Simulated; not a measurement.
# Optical response of PbBi₂Te₂S₂

PbBi₂Te₂S₂, trigonal, space group R3̄m (No. 166); a = 4.270 Å and c = 40.413 Å. The response was computed with r²SCAN, from independent transitions between the bands, on a mesh of 6 × 6 × 6 k-points, with Gaussian lines of 0.17 eV full width.

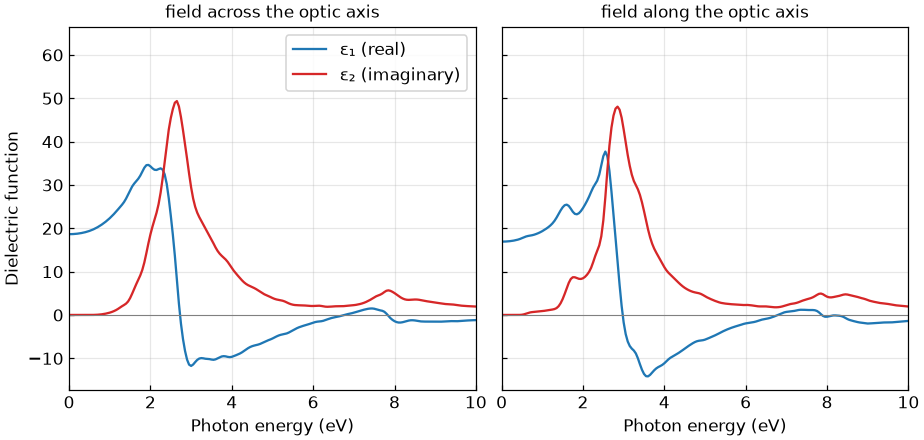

With the ions held still, the dielectric constant at zero frequency is 18.64 with the field across the optic axis; its root, 4.32, is the refractive index between the lattice vibrations and the gap. ε₂ is largest at 2.6 eV, where it reaches 49.3, with a further clear peak at 7.8 eV. ε₁ first turns negative at 2.7 eV. With the field along the optic axis, ε₁ starts from 16.92 (an index of 4.11). ε₂ is largest at 2.9 eV, where it reaches 48.1, with a further clear peak at 7.8 eV. ε₁ first turns negative at 3.0 eV. The smallest vertical gap on the mesh is 0.58 eV.

Small bumps, above all near the onset, can be left over from the k-mesh. Local fields are left out. r²SCAN as a rule gives too small a gap, while the missing spin–orbit coupling, sizeable for Bi, Pb and Te, as a rule widens it.

Measured cost: 3.8 min on 4 threads of Arm Neoverse V2, shared host (SCF and optical response, r2SCAN, Bi2Te2PbS2, 7 atoms, k-mesh 6×6×6, cutoff 500 eV, dense mesh 6×6×6).
